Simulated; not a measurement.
## Geometry relaxation of H₂

System: H₂.
Method: RKS PBE0-D4/def2-TZVP.

Figures and captions count atoms from 1; the log counts them from 0 in places.

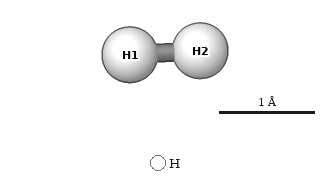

Figure 1. The starting structure (ball-and-stick view, seen at a tilt; atoms are numbered from 1 in the order of the input). Bond lengths as drawn: H–H 0.75 Å.

**The input**
```yaml
crystal:
  periodic: [false, false, false]
  atoms:
    - {symbol: H, position_ang: [2.793426, -1.126543, -1.183747]}
    - {symbol: H, position_ang: [2.674627, -0.624613, -0.643498]}
basis:
  gaussian: {orbitals: def2-TZVP}
hamiltonian: {xc: pbe0, dispersion: d4}
relax: {f_tol: 0.005, max_steps: 200}
```

Hardware: 4 threads of Arm Neoverse N1, 23 GiB of memory available, shared host.

Launch command:
```bash
dft run in.yaml --threads 4 --pin off --events-out ev --progress --plain --max-ram 9574MiB
```

**The program's output**
```
Functional definition: PBE0
  name "PBE0"
  cite "Adamo & Barone, J. Chem. Phys. 110, 6158 (1999) doi:10.1063/1.478522"
  cite "Perdew, Burke & Ernzerhof, Phys. Rev. Lett. 77, 3865 (1996) doi:10.1103/PhysRevLett.77.3865"
  parent pbe
  parameter a = 0.25
  parameter kappa = 0.804
  parameter beta = 0.06672455060314922
  exchange = (1 - a)*pbe_x(kappa = kappa, mu = beta*pi^2/3) + a*exact_x
  correlation = pbe_c(beta = beta)
88 factors; their error is unknown
mean field evaluation 1: about -31.7045 eV, gradient 5.0e0 eV
mean field evaluation 2: about -31.7888 eV, gradient 7.4e-1 eV
mean field evaluation 4: about -31.7886 eV, gradient 6.0e-2 eV
mean field evaluation 8: about -31.7886 eV, gradient 1.7e-5 eV
mean field -31.78864034 eV, -1.1682109852 hartree, gradient 1.7e-5 eV, S^2 0.000000; 0 other end points of the search recorded, 0 dependent functions left out
the calculation of the forces begins
reference -31.78865620 eV, -1.1682115684 hartree; 1, 1 occupied and 11, 11 virtual orbitals, 88 factors
relax step   1: F+E_penalty+E_count = -31.79024715 eV  Δ(F+E_penalty+E_count) = +0.000e0 eV  max|allowed force component| = 2.139e-2 eV/Å  Δτ_max = 0.0000 Å  (15 SCF iters, accepted)
these checks for a lower state are left out or cut short: starts, cluster_reference, orbital_swaps, neighbouring_geometries, increment
88 factors; their error is unknown
mean field -31.78865274 eV, -1.1682114412 hartree, gradient 5.8e-5 eV, S^2 0.000000; 0 other end points of the search recorded, 0 dependent functions left out
the calculation of the forces begins
reference -31.78866861 eV, -1.1682120242 hartree; 1, 1 occupied and 11, 11 virtual orbitals, 88 factors
relax step   2: F+E_penalty+E_count = -31.79025929 eV  Δ(F+E_penalty+E_count) = -1.214e-5 eV  max|allowed force component| = 5.358e-4 eV/Å  Δτ_max = 0.0004 Å  (12 SCF iters, accepted)
88 factors; their error is unknown
mean field evaluation 16: about -31.7887 eV, gradient 5.8e-5 eV
mean field -31.78865274 eV, -1.1682114412 hartree, gradient 5.8e-5 eV, S^2 0.000000; 1 other end points of the search recorded, 0 dependent functions left out
the calculation of the forces begins
reference -31.78866861 eV, -1.1682120242 hartree; 1, 1 occupied and 11, 11 virtual orbitals, 88 factors
Total energy: -31.79027515 eV, -1.1682710637 hartree
Atom 0 at     2.793362    -1.126274    -1.183457 Å, force    -0.000118     0.000498     0.000536 eV/Å
Atom 1 at     2.674691    -0.624882    -0.643788 Å, force     0.000118    -0.000498    -0.000536 eV/Å
Dipole moment:    -0.000000     0.000000     0.000000 e Å
```

**Trajectory as extended XYZ (Å, eV, eV/Å), 2 frames, from step=1 to step=2**
```
2
Properties=species:S:1:pos:R:3:forces:R:3 step=1 energy=-31.79025
H     2.7934   -1.1265   -1.1837   -0.0047   0.0199   0.0214
H     2.6746   -0.6246   -0.6435    0.0047  -0.0199  -0.0214
2
Properties=species:S:1:pos:R:3:forces:R:3 step=2 energy=-31.79026
H     2.7934   -1.1263   -1.1835   -0.0001   0.0005   0.0005
H     2.6747   -0.6249   -0.6438    0.0001  -0.0005  -0.0005
```

**Key numbers**

- outcome: converged
- total energy: −31.7903 eV
- mean-field energy: −31.7887 eV
- dispersion energy: −0.0016 eV
- SCF solution under orbital rotations: stable
- largest force (length of the vector) at the end: 0.001 eV/Å
- dipole moment: 0.00 D
- peak memory: 0.51 GiB

Run time: the PBE0-D4/def2-TZVP relaxation behind this (2 atoms in its input) took 0.2 s of wall time on 4 threads of Arm Neoverse N1. The machine was shared with other jobs. The program was a development build.
